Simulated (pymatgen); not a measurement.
# VCrO₄: X-ray and neutron lines compared

VCrO₄, orthorhombic, space group Imma (No. 74), with a = 5.832 Å, b = 6.172 Å and c = 7.841 Å (computed by DFT). Both patterns were computed from this one structure by kinematic theory, for Cu Kα₁ radiation (1.5406 Å) and neutrons of 1.1545 Å (nuclear scattering alone). The axis d doesn’t depend on the wavelength, so lines of the same planes stand at the same place.

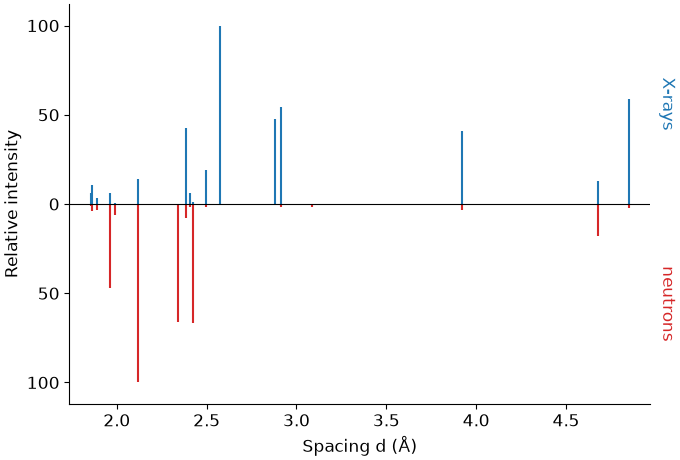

In the range that both cover, (121) (d = 2.576 Å) is the strongest line with X-rays and (220) (d = 2.119 Å) with neutrons. (220) goes from 14 % with X-rays to 100 % with neutrons. (121) goes from 100 % with X-rays to 1 % with neutrons. X-rays scatter from electrons, so Cr with 24 of them outweighs O with 8, and the atoms' scattering falls off towards small d. Neutrons scatter from nuclei, without such a fall-off, and with scattering lengths that have nothing to do with the number of electrons: 3.6 fm for Cr, −0.4 fm for V and 5.8 fm for O. The negative sign of V means a phase opposite to that of the other nuclei. The X-ray pattern was computed with B factors of 0.6 to 1.1 Å², the neutron pattern with the atoms at rest. Both patterns are scaled to their strongest line in the range shown; lines under about 0.5 % are missing. The structure is taken as given: this run doesn't tell whether it is the form that the compound takes at room conditions.

Run times and hardware (pymatgen, VCrO4), all on 1 thread of Intel Xeon 6975P-C (Granite Rapids), shared host:

| run | wall time |
| --- | --- |
| X-ray powder pattern | 1.1 s |
| neutron powder pattern | 1 s |
